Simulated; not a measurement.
# TiHg: response to strain, displacements and fields

The task, for TiHg: find the equilibrium cell, tighten the relaxation for response calculations, get the zone-centre modes and get the elastic tensor.

Program: an electronic-structure code. Level of theory: DFT LDA, scalar-relativistic, plane waves, PAW. These are calculated values, not measurements.

### 1 The structure to begin with

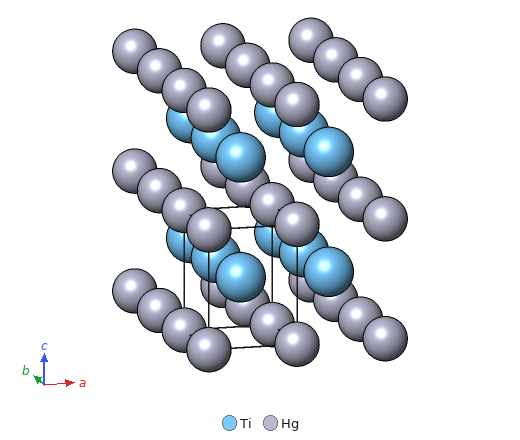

The starting structure, seen slightly off an axis (titanium blue, mercury light grey). 2×3×2 cells are drawn. Atoms on the faces are drawn again on the opposite ones.

Coordinates:

```cif
data_structure
_symmetry_space_group_name_H-M 'P4/mmm'
_symmetry_Int_Tables_number 123
_cell_length_a 3.0090
_cell_length_b 3.0090
_cell_length_c 4.0410
_cell_angle_alpha 90.000
_cell_angle_beta 90.000
_cell_angle_gamma 90.000
_cell_volume 36.59
loop_
_atom_site_label
_atom_site_type_symbol
_atom_site_symmetry_multiplicity
_atom_site_Wyckoff_symbol
_atom_site_fract_x
_atom_site_fract_y
_atom_site_fract_z
_atom_site_occupancy
Ti1 Ti 1 d 0.50000 0.50000 0.50000 1
Hg1 Hg 1 a 0.00000 0.00000 0.00000 1
```

The structure comes from the Crystallography Open Database.

### 2 Probe: one point at the start

input.yaml

```yaml
crystal:
  lattice:
    - [3.009, 0.0, 0.0]
    - [0.0, 3.009, 0.0]
    - [0.0, 0.0, 4.041]
  atoms:
    - { symbol: Ti, position: [0.5, 0.5, 0.5] }
    - { symbol: Hg, position: [0.0, 0.0, 0.0] }
basis:
  ecutwfc: 420
kpoints:
  mp_grid: { grid: [6, 6, 4] }
hamiltonian:
  xc: lda
scf:
  occupations: { method: gaussian, width: 0.1 }
output:
  forces: true
  stress: true
  eigenvalues: true
```

The run is started by

```bash
dft run input.yaml --threads 1 --pin off --max-ram 2560MiB --backend cpu --events-out ev --progress --plain --runs-dir out
```

Standard output, shortened:

```text
Warning: RAYON_NUM_THREADS=1 ignored (pool sized by the plan → 1); use --threads N
[...]
Pseudopotentials: kind: paw
Pseudopotential: Ti, paw, valence charge 12, recommended cutoff 420 eV (normal), Ti.paw
Pseudopotential: Hg, paw, valence charge 20, recommended cutoff 420 eV (normal), Hg.paw
Functional definition: SPW92
[...]
Crystal: 2 atoms, lattice volume = 36.588 Å³
Basis set: ecut = 420 eV, 709 PW (Γ)
Bands: 20, of which v1, the nominal top of the filled ones, is band 16 counted from 1 (15 counted from 0)
Symmetry: 16 space group operations
Space group: P4/mmm (ITA 123), of the structure as read, at distance tolerance 3.3e-5 Å
k-points: 30 of 144
[...]
SCF converged after 7 iterations
Free energy (F): -15973.024582 eV
[...]
E sigma→0 (E₀):  -15973.015942 eV
Entropy (-TS):   -0.017281 eV (-8.641 meV/atom)
Fermi energy:    16.213536 eV
[...]
--- Forces (eV/Å), atoms counted from 1 ---
  atom   1  Ti     0.00000000    -0.00000000    -0.00000000
  atom   2  Hg    -0.00000000     0.00000000     0.00000000
[...]
--- Stress (GPa, compression-positive) ---
       -5.386999      -0.000000       0.000000
       -0.000000      -5.386999       0.000000
        0.000000       0.000000      -8.286936
  P = ⅓ Tr σ = -6.3536 GPa (-63.536 kbar)
--- Band table (eV; the first three rows and the last of 30) ---
  k-point 0: bands = ["-99.3170", "-47.5928", "-47.5586", "-47.5586", "-40.2349", "-16.9371", "-16.5883", "-16.5883", "6.8510", "7.7259", "8.1996", "9.2778", "9.2778", "9.7712", "15.7920", "15.9396", "17.4869", "18.1847", "18.1847", "18.6948"]
[...]
```

It took 2.5 s on 1 thread of Arm Neoverse N1, shared host; peak memory 0.34 GiB.

Read-out: pressure -6.4 GPa, largest force 0.00 eV/Å, gap on this mesh none (metal). The gap decides the next run's mesh: 14×14×10 points.

(Continued in part 2 of 4.)
